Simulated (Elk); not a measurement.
Program: Elk.

```
tasks
  0
  110
  115
  21
  33
  43
  53

xctype
  100 208 12

rgkmax
  8

gmaxvr
  12

lmaxapw
  9

lmaxo
  7

lmaxi
  4

nrmtscf
  2.5

nempty
  8

epspot
  1e-05

epsengy
  1e-05

maxscl
  60

swidth
  0.004

stype
  0

lradstp
  4

mixtype
  3

hmaxvr
  4

tforce
  .false.

sppath
  './'

avec
  6.23957501731 0.00000000000 0.00000000000
  0.00000000000 6.23957501731 0.00000000000
  0.00000000000 0.00000000000 6.23957501731

atoms
  2
  'K.in'
  1
  0.000000000000 0.000000000000 0.000000000000   0.000 0.000 0.000
  'F.in'
  1
  0.500000000000 0.500000000000 0.500000000000   0.000 0.000 0.000

ngridk
  5 5 5

plot1d
  8 30
  0.0000000000 0.0000000000 0.0000000000
  0.0000000000 0.5000000000 0.0000000000
  0.5000000000 0.5000000000 0.0000000000
  0.0000000000 0.0000000000 0.0000000000
  0.5000000000 0.5000000000 0.5000000000
  0.0000000000 0.5000000000 0.0000000000
  0.5000000000 0.5000000000 0.5000000000
  0.5000000000 0.5000000000 0.0000000000

plot3d
  0 0 0
  1 0 0
  0 1 0
  0 0 1
  17 17 17
```

Command:
```bash
OMP_NUM_THREADS=1 elk
```

KF (Pm-3m, 2 atoms in the cell); Elk, DFT, TB-mBJ exchange potential with LDA correlation, all-electron APW+lo, Dirac cores, scalar-relativistic bands; R·Gmax 8, smearing of 0.11 eV, 5×5×5 k-mesh.

> Will this run converge, and how?

The run gave up at step 60 without converging. The potential change stalls around 0.4 from about step 12 on.

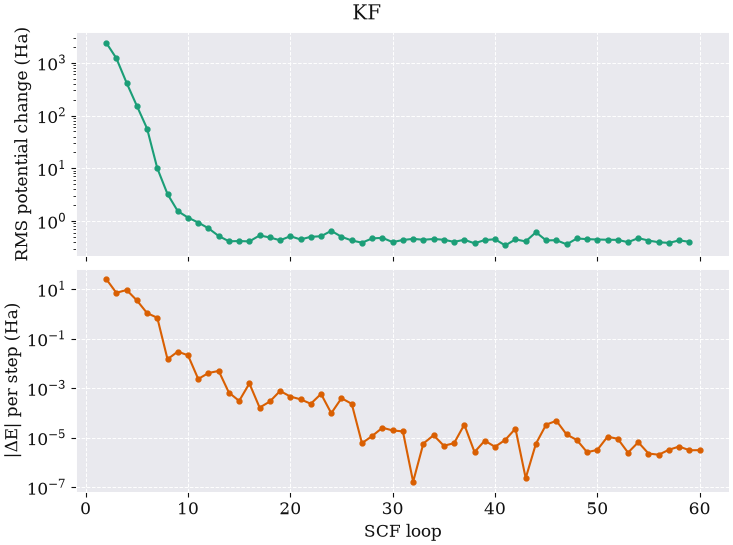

SCF loops of a calculation: RMS potential change, step-to-step change of the total energy. The target for the potential change is 10⁻⁵ Ha, and the program also tests an averaged energy change.

Cost: the Elk run behind this (2 atoms in its input) lasted 32 s of wall time on one thread (processor not recorded).
